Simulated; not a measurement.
# CH5 (doublet): correlated methods under varied settings at distance H1–H2 along a hydrogen transfer = 0.883 Å

Aim: run CH5 (doublet) at one geometry under a spread of methods and options, and see what each costs and gives.

The runs use an electronic-structure code, Gaussian basis; the settings change from run to run.

6 further runs of the same task are left out: 5 that didn't finish, 1 set aside as unsound or not needed.

### 1 The geometry

The geometry derives from fragments relaxed apart (PBE0/def2-TZVP) and kept rigid, so it is no stationary point. A hydrogen atom is moved between rigid fragments.

6 atoms, charge 0, spin multiplicity 2.

Atoms are counted from 1 here; the program's logs count them from 0.

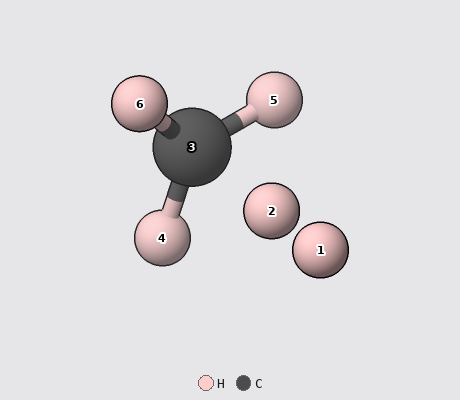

The structure; hydrogen pink, carbon dark grey; atoms are numbered from 1 in the order of the file.

### 2 NEVPT2(1,2)/cc-pVDZ

The input, in.yaml:

```yaml
crystal:
  periodic: [false, false, false]
  atoms:
    - {symbol: H, position_ang: [-2.097022, 0.000000, 0.000000]}
    - {symbol: H, position_ang: [-1.214022, 0.000000, 0.000000]}
    - {symbol: C, position_ang: [0.221978, 0.000000, 0.000000]}
    - {symbol: H, position_ang: [0.221978, -1.080023, 0.000000]}
    - {symbol: H, position_ang: [0.221978, 0.540011, 0.935327]}
    - {symbol: H, position_ang: [0.221978, 0.540012, -0.935327]}
basis:
  gaussian: {orbitals: cc-pVDZ, point_charges: [{charge: -1.00, position_ang: [5.069, 0.231, -0.682]}]}
magnetization: {spin_polarized: false, initial_magnetization: 1}
correlation: {method: sc_nevpt2, electrons: outside_noble_gas, active_space: {window: {electrons: 1, orbitals: 2}}}
scf: {lower_state_search: full}
```

On the command line:

```sh
$ dft run in.yaml --threads 1 --pin off --events-out ev --progress --plain --max-ram 2393MiB
```

The log of the run:

```text
Functional definition: HF
  name "HF"
  cite "Fock, Z. Phys. 61, 126 (1930) doi:10.1007/BF01340294"
  parent pbe
  exchange = exact_x
  correlation = 0
345 factors; integrals over basis functions are off by at most 1.2e-3 eV
mean field evaluation 1: about -1105.2079 eV, gradient 1.4e1 eV
mean field evaluation 2: about -1105.2080 eV, gradient 1.4e1 eV
mean field evaluation 4: about -1105.9616 eV, gradient 2.0e0 eV
mean field evaluation 8: about -1105.9929 eV, gradient 2.3e-3 eV
mean field evaluation 16: about -1098.7060 eV, gradient 4.9e1 eV
mean field evaluation 32: about -1105.9927 eV, gradient 1.7e-1 eV
mean field -1105.99292593 eV, -40.6444903590 hartree, gradient 1.3e-6 eV, S^2 0.750000; 3 other end points of the search recorded, 0 dependent functions left out
reference -1105.99292593 eV, -40.6444903590 hartree; 6, 5 occupied and 33, 34 virtual orbitals, 345 factors
state -1105.99292593 eV, -40.6444903590 hartree
state -1105.99292593 eV, -40.6444903590 hartree; corrected -1110.78599615 eV, -40.8206324407 hartree
WARN: 1 active orbitals are nearly empty or full. The corrections depend on them more than the energy does, and are more stable in an active space without them
Total energy: -1110.78599615 eV, -40.8206324407 hartree
```

Wall time 0.24 s (1 thread of Intel Xeon 6975P-C, shared host).

From the report: 2 determinants; active occupations 1.00, 0.00. The report marks this result as in doubt.

### 3 BCCD(T)/cc-pVDZ

in.yaml: that of step 2 with these lines changed.

```diff
@@ -10,5 +10,6 @@
 basis:
-  gaussian: {orbitals: cc-pVDZ, point_charges: [{charge: -1.00, position_ang: [5.069, 0.231, -0.682]}]}
+  gaussian: {orbitals: cc-pVDZ}
 magnetization: {spin_polarized: false, initial_magnetization: 1}
-correlation: {method: sc_nevpt2, electrons: outside_noble_gas, active_space: {window: {electrons: 1, orbitals: 2}}}
+hamiltonian: {xc: {name: B3LYP}}
+correlation: {method: bccd_t, electrons: valence}
 scf: {lower_state_search: full}
```

The command is unchanged.

The log of the run (excerpt; [...] marks lines left out):

```text
Functional definition: B3LYP
  name "B3LYP"
  cite "Stephens, Devlin, Chabalowski & Frisch, J. Phys. Chem. 98, 11623 (1994) doi:10.1021/j100096a001"
  cite "Becke, Phys. Rev. A 38, 3098 (1988) doi:10.1103/PhysRevA.38.3098"
  cite "Lee, Yang & Parr, Phys. Rev. B 37, 785 (1988) doi:10.1103/PhysRevB.37.785"
  cite "Vosko, Wilk & Nusair, Can. J. Phys. 58, 1200 (1980) doi:10.1139/p80-159"
[...]
345 factors; integrals over basis functions are off by at most 1.2e-3 eV
[...]
mean field -1115.44384732 eV, -40.9918053141 hartree, gradient 7.1e-6 eV, S^2 0.750000; 3 other end points of the search recorded, 0 dependent functions left out
1 core orbitals not correlated: weight in the atoms' cores, before any rotation towards them, 1.000 or more for the frozen orbitals, at most 0.000 for the correlated occupied ones
reference -1105.77127791 eV, -40.6363449446 hartree; 5, 4 occupied and 33, 34 virtual orbitals, 345 factors
second order -4.82331245 eV of doubles, -0.25424138 eV of singles
cycle   1  -5.56139912 eV  change   -4.8e-1 eV  update   5.3e-2
[...]
cycle   9  -5.75710742 eV  change   -1.7e-7 eV  update   7.5e-6
perturbative correction -0.11709313 eV, -0.0043030930 hartree
Total energy: -1111.64547846 eV, -40.8522178330 hartree
```

Wall time 1.3 s (1 thread of Intel Xeon 6975P-C, shared host).

From the report: correlation -5.8742 eV; largest double amplitude 0.06.

### 4 BCCD(T)/def2-mTZVP

in.yaml: that of step 3 with these lines changed.

```diff
@@ -10,6 +10,6 @@
 basis:
-  gaussian: {orbitals: cc-pVDZ}
-magnetization: {spin_polarized: false, initial_magnetization: 1}
-hamiltonian: {xc: {name: B3LYP}}
+  gaussian: {orbitals: def2-mTZVP}
+magnetization: {spin_polarized: true, initial_magnetization: 1}
+hamiltonian: {xc: {name: r2SCAN}}
 correlation: {method: bccd_t, electrons: valence}
-scf: {lower_state_search: full}
+output: {forces: true}
```

Launched as before.

The log of the run (excerpt; [...] marks lines left out):

```text
Functional definition: r2SCAN
  name "r2SCAN"
  cite "Furness, Kaplan, Ning, Perdew & Sun, J. Phys. Chem. Lett. 11, 8208 (2020) doi:10.1021/acs.jpclett.0c02405"
  cite "Furness, Kaplan, Ning, Perdew & Sun, J. Phys. Chem. Lett. 11, 9248 (2020) doi:10.1021/acs.jpclett.0c03077"
  parent r2scan
[...]
358 factors; integrals over basis functions are off by at most 1.2e-3 eV
[...]
mean field -1114.82566205 eV, -40.9690874242 hartree, gradient 4.2e-6 eV, S^2 0.762928; 0 other end points of the search recorded, 0 dependent functions left out
1 core orbitals not correlated: weight in the atoms' cores, before any rotation towards them, 1.000 or more for the frozen orbitals, at most 0.000 for the correlated occupied ones
reference -1106.12211583 eV, -40.6492380003 hartree; 5, 4 occupied and 28, 29 virtual orbitals, 358 factors
second order -4.07059700 eV of doubles, -0.14024869 eV of singles
cycle   1  -4.54877674 eV  change   -3.4e-1 eV  update   5.7e-2
[...]
cycle  11  -4.78156193 eV  change    7.6e-7 eV  update   2.2e-6
perturbative correction -0.11583383 eV, -0.0042568147 hartree
[...]
Total energy: -1111.01951159 eV, -40.8292139748 hartree
Atom 0 at    -2.097022     0.000000     0.000000 Å, force     0.390809    -0.000001    -0.000000 eV/Å
Atom 1 at    -1.214022     0.000000     0.000000 Å, force    -1.637092    -0.000001     0.000000 eV/Å
Atom 2 at     0.221978     0.000000     0.000000 Å, force    -0.472830    -0.000010     0.000000 eV/Å
Atom 3 at     0.221978    -1.080023     0.000000 Å, force     0.573036    -0.048550     0.000000 eV/Å
Atom 4 at     0.221978     0.540011     0.935327 Å, force     0.573038     0.024280     0.042056 eV/Å
Atom 5 at     0.221978     0.540012    -0.935327 Å, force     0.573038     0.024280    -0.042056 eV/Å
Dipole moment:     0.064335     0.000000     0.000000 e Å
```

Run time: 2.2 s. Hardware: 1 thread of Intel Xeon 6975P-C, shared host.

From the report: ⟨S²⟩ of the determinant 0.763 (pure doublet: 0.75); correlation -4.8974 eV; largest double amplitude 0.05.

### 5 CCSDT(Q) on ROHF/6-31G

in.yaml: that of step 4 with these lines changed.

```diff
@@ -10,6 +10,6 @@
 basis:
-  gaussian: {orbitals: def2-mTZVP}
-magnetization: {spin_polarized: true, initial_magnetization: 1}
-hamiltonian: {xc: {name: r2SCAN}}
-correlation: {method: bccd_t, electrons: valence}
-output: {forces: true}
+  gaussian: {orbitals: 6-31G}
+magnetization: {spin_polarized: false, initial_magnetization: 1}
+correlation: {method: ccsdt_q, electrons: valence}
+accuracy: high
+scf: {lower_state_search: off}
```

The command is unchanged.

The log of the run (excerpt; [...] marks lines left out):

```text
Functional definition: HF
  name "HF"
  cite "Fock, Z. Phys. 61, 126 (1930) doi:10.1007/BF01340294"
  parent pbe
[...]
464 factors; integrals over basis functions are off by at most 4.4e-9 eV
[...]
mean field -1105.39718331 eV, -40.6225972214 hartree, gradient 1.6e-8 eV, S^2 0.750000; 0 other end points of the search recorded, 0 dependent functions left out
1 core orbitals not correlated: weight in the atoms' cores, before any rotation towards them, 1.000 or more for the frozen orbitals, at most 0.000 for the correlated occupied ones
reference -1105.39718331 eV, -40.6225972214 hartree; 5, 4 occupied and 13, 14 virtual orbitals, 464 factors
second order -2.78014356 eV of doubles, -0.10028898 eV of singles
cycle   1  -3.34761927 eV  change   -4.6e-1 eV  update   6.0e-2
[...]
cycle  20  -3.67487711 eV  change  -9.5e-10 eV  update  5.5e-10
perturbative correction -0.00274001 eV, -0.0001006934 hartree
Total energy: -1109.07480043 eV, -40.7577471577 hartree
Checks for a lower state left out: stability, starts, cluster_reference, orbital_swaps, neighbouring_geometries, increment
```

It took 2.1 s on 1 thread of Intel Xeon 6975P-C, shared host.

From the report: correlation -3.6776 eV; T1 0.028; largest double amplitude 0.09.

### 6 CCSD on ROHF/6-31G*

in.yaml: that of step 5 with these lines changed.

```diff
@@ -10,6 +10,5 @@
 basis:
-  gaussian: {orbitals: 6-31G}
+  gaussian: {orbitals: "6-31G*"}
 magnetization: {spin_polarized: false, initial_magnetization: 1}
-correlation: {method: ccsdt_q, electrons: valence}
-accuracy: high
+correlation: {method: ccsd, electrons: outside_noble_gas}
 scf: {lower_state_search: off}
```

Launched as before.

The log of the run (excerpt; [...] marks lines left out):

```text
Functional definition: HF
  name "HF"
  cite "Fock, Z. Phys. 61, 126 (1930) doi:10.1007/BF01340294"
  parent pbe
[...]
302 factors; integrals over basis functions are off by at most 8.1e-4 eV
[...]
mean field -1105.72289392 eV, -40.6345668657 hartree, gradient 1.2e-6 eV, S^2 0.750000; 0 other end points of the search recorded, 0 dependent functions left out
1 core orbitals not correlated: weight in the atoms' cores, before any rotation towards them, 1.000 or more for the frozen orbitals, at most 0.000 for the correlated occupied ones
reference -1105.72289392 eV, -40.6345668657 hartree; 5, 4 occupied and 19, 20 virtual orbitals, 302 factors
second order -3.81421110 eV of doubles, -0.11964126 eV of singles
cycle   1  -4.43069274 eV  change   -4.9e-1 eV  update   5.9e-2
[...]
cycle  10  -4.69148458 eV  change   -2.5e-6 eV  update   4.8e-6
Total energy: -1110.41437850 eV, -40.8069757440 hartree
Checks for a lower state left out: stability, starts, cluster_reference, orbital_swaps, neighbouring_geometries, increment
```

Wall time 0.21 s (1 thread of Intel Xeon 6975P-C, shared host).

From the report: correlation -4.6915 eV; T1 0.028; largest double amplitude 0.08.

### 7 CCSD on UHF/cc-pVDZ

in.yaml: that of step 6 with these lines changed.

```diff
@@ -10,5 +10,5 @@
 basis:
-  gaussian: {orbitals: "6-31G*"}
-magnetization: {spin_polarized: false, initial_magnetization: 1}
-correlation: {method: ccsd, electrons: outside_noble_gas}
-scf: {lower_state_search: off}
+  gaussian: {orbitals: cc-pVDZ}
+magnetization: {spin_polarized: true, initial_magnetization: 1}
+correlation: {method: ccsd, electrons: valence}
+scf: {omitted_lower_state_checks: [cluster_reference]}
```

Launched as before.

The log of the run (excerpt; [...] marks lines left out):

```text
Functional definition: HF
  name "HF"
  cite "Fock, Z. Phys. 61, 126 (1930) doi:10.1007/BF01340294"
  parent pbe
[...]
345 factors; integrals over basis functions are off by at most 1.2e-3 eV
[...]
mean field -1106.20800861 eV, -40.6523945016 hartree, gradient 2.5e-6 eV, S^2 0.788667; 0 other end points of the search recorded, 0 dependent functions left out
1 core orbitals not correlated: weight in the atoms' cores, before any rotation towards them, 1.000 or more for the frozen orbitals, at most 0.000 for the correlated occupied ones
reference -1106.20800861 eV, -40.6523945016 hartree; 5, 4 occupied and 33, 34 virtual orbitals, 345 factors
second order -4.50255943 eV of doubles, -0.00000000 eV of singles
cycle   1  -5.08975748 eV  change   -5.9e-1 eV  update   5.4e-2
[...]
cycle  10  -5.34279368 eV  change   -6.5e-7 eV  update   4.4e-6
Total energy: -1111.55080229 eV, -40.8487385478 hartree
Checks for a lower state left out: cluster_reference
```

Wall time 0.36 s (1 thread of Intel Xeon 6975P-C, shared host).

From the report: ⟨S²⟩ of the determinant 0.789 (pure doublet: 0.75); correlation -5.3428 eV; T1 0.015; largest double amplitude 0.06.

### 8 BCCD(T) on ROHF/cc-pVDZ

in.yaml: that of step 7 with these lines changed.

```diff
@@ -11,4 +11,4 @@
   gaussian: {orbitals: cc-pVDZ}
-magnetization: {spin_polarized: true, initial_magnetization: 1}
-correlation: {method: ccsd, electrons: valence}
-scf: {omitted_lower_state_checks: [cluster_reference]}
+magnetization: {spin_polarized: false, initial_magnetization: 1}
+correlation: {method: bccd_t, electrons: all}
+output: {forces: true}
```

Same command.

The log of the run (excerpt; [...] marks lines left out):

```text
Functional definition: HF
  name "HF"
  cite "Fock, Z. Phys. 61, 126 (1930) doi:10.1007/BF01340294"
  parent pbe
[...]
345 factors; integrals over basis functions are off by at most 1.2e-3 eV
[...]
mean field -1105.95227048 eV, -40.6429962988 hartree, gradient 1.4e-6 eV, S^2 0.750000; 0 other end points of the search recorded, 0 dependent functions left out
reference -1105.95227048 eV, -40.6429962988 hartree; 6, 5 occupied and 33, 34 virtual orbitals, 345 factors
second order -4.72114675 eV of doubles, -0.11642342 eV of singles
cycle   1  -5.44623272 eV  change   -6.0e-1 eV  update   5.7e-2
[...]
cycle  11  -5.65962036 eV  change    9.6e-7 eV  update   2.5e-6
perturbative correction -0.11818098 eV, -0.0043430711 hartree
[...]
Total energy: -1111.73007183 eV, -40.8553265820 hartree
Atom 0 at    -2.097022     0.000000     0.000000 Å, force     0.365984     0.000000    -0.000000 eV/Å
Atom 1 at    -1.214022     0.000000     0.000000 Å, force    -1.486545    -0.000000     0.000000 eV/Å
Atom 2 at     0.221978     0.000000     0.000000 Å, force    -0.384249    -0.000010     0.000000 eV/Å
Atom 3 at     0.221978    -1.080023     0.000000 Å, force     0.501603    -0.498922    -0.000000 eV/Å
Atom 4 at     0.221978     0.540011     0.935327 Å, force     0.501603     0.249466     0.432090 eV/Å
Atom 5 at     0.221978     0.540012    -0.935327 Å, force     0.501603     0.249466    -0.432090 eV/Å
Dipole moment:     0.102182     0.000000    -0.000000 e Å
```

Run time: 2 s. Hardware: 1 thread of Intel Xeon 6975P-C, shared host.

From the report: correlation -5.7778 eV; largest double amplitude 0.06.

### 9 BCCD(T) on ROHF/cc-pVDZ

in.yaml: that of step 8 with these lines changed.

```diff
@@ -12,3 +12,3 @@
 magnetization: {spin_polarized: false, initial_magnetization: 1}
-correlation: {method: bccd_t, electrons: all}
+correlation: {method: bccd_t, electrons: valence, diis_vectors: 1}
 output: {forces: true}
```

Same command.

The log of the run (excerpt; [...] marks lines left out):

```text
Functional definition: HF
  name "HF"
  cite "Fock, Z. Phys. 61, 126 (1930) doi:10.1007/BF01340294"
  parent pbe
[...]
345 factors; integrals over basis functions are off by at most 1.2e-3 eV
[...]
mean field -1105.95227048 eV, -40.6429962988 hartree, gradient 1.4e-6 eV, S^2 0.750000; 0 other end points of the search recorded, 0 dependent functions left out
1 core orbitals not correlated: weight in the atoms' cores, before any rotation towards them, 1.000 or more for the frozen orbitals, at most 0.000 for the correlated occupied ones
reference -1105.95227048 eV, -40.6429962988 hartree; 5, 4 occupied and 33, 34 virtual orbitals, 345 factors
second order -4.64949216 eV of doubles, -0.11598359 eV of singles
cycle   1  -5.37835005 eV  change   -6.1e-1 eV  update   5.7e-2
[...]
cycle  17  -5.59248954 eV  change    8.4e-7 eV  update   1.7e-6
perturbative correction -0.11705591 eV, -0.0043017252 hartree
[...]
Total energy: -1111.66181593 eV, -40.8528182238 hartree
Atom 0 at    -2.097022     0.000000     0.000000 Å, force     0.364268     0.000000     0.000000 eV/Å
Atom 1 at    -1.214022     0.000000     0.000000 Å, force    -1.500144    -0.000000     0.000000 eV/Å
Atom 2 at     0.221978     0.000000     0.000000 Å, force    -0.368103    -0.000010     0.000000 eV/Å
Atom 3 at     0.221978    -1.080023     0.000000 Å, force     0.501326    -0.533650     0.000000 eV/Å
Atom 4 at     0.221978     0.540011     0.935327 Å, force     0.501326     0.266830     0.462166 eV/Å
Atom 5 at     0.221978     0.540012    -0.935327 Å, force     0.501326     0.266830    -0.462166 eV/Å
Dipole moment:     0.102415     0.000000    -0.000000 e Å
```

Wall time 1.8 s (1 thread of Intel Xeon 6975P-C, shared host).

From the report: correlation -5.7095 eV; largest double amplitude 0.06.

### 10 All runs side by side

Where basis and cores are those of an earlier UCCSDT(Q)/cc-pVDZ run (-1111.6828 eV), and the state is the same kind, the miss against it is given. † marks a result that the program doubts.

```
                                        level         correlated  functions  energy (eV)  from UCCSDT(Q) (meV)    time
NEVPT2(1,2)/cc-pVDZ (beside a point charge) †  outside noble gas         39   -1110.7860                        0.24 s
          BCCD(T)/cc-pVDZ (on B3LYP orbitals)            valence         39   -1111.6455                  37.3   1.3 s
      BCCD(T)/def2-mTZVP (on r2SCAN orbitals)            valence         34   -1111.0195                         2.2 s
                       CCSDT(Q) on ROHF/6-31G            valence         19   -1109.0748                         2.1 s
                          CCSD on ROHF/6-31G*  outside noble gas         25   -1110.4144                        0.21 s
                          CCSD on UHF/cc-pVDZ            valence         39   -1111.5508                 132.0  0.36 s
                      BCCD(T) on ROHF/cc-pVDZ                all         39   -1111.7301                           2 s
                      BCCD(T) on ROHF/cc-pVDZ            valence         39   -1111.6618                  21.0   1.8 s
```

### 11 What came out

```
quantity                                           value
    runs                                               8
quickest                     CCSD on ROHF/6-31G*, 0.21 s
 slowest  BCCD(T)/def2-mTZVP (on r2SCAN orbitals), 2.2 s
```

What this shows: Total energies in different bases, with other cores or another treatment of relativity can't be set against each other. BCCD(T)/def2-mTZVP (on r2SCAN orbitals) took 11 times as long as CCSD on ROHF/6-31G*; the jobs differ in more than the method. Among the correlated runs with a miss given, it spans +21 to +132 meV. Cores frozen from Kohn-Sham orbitals shift the total energy.
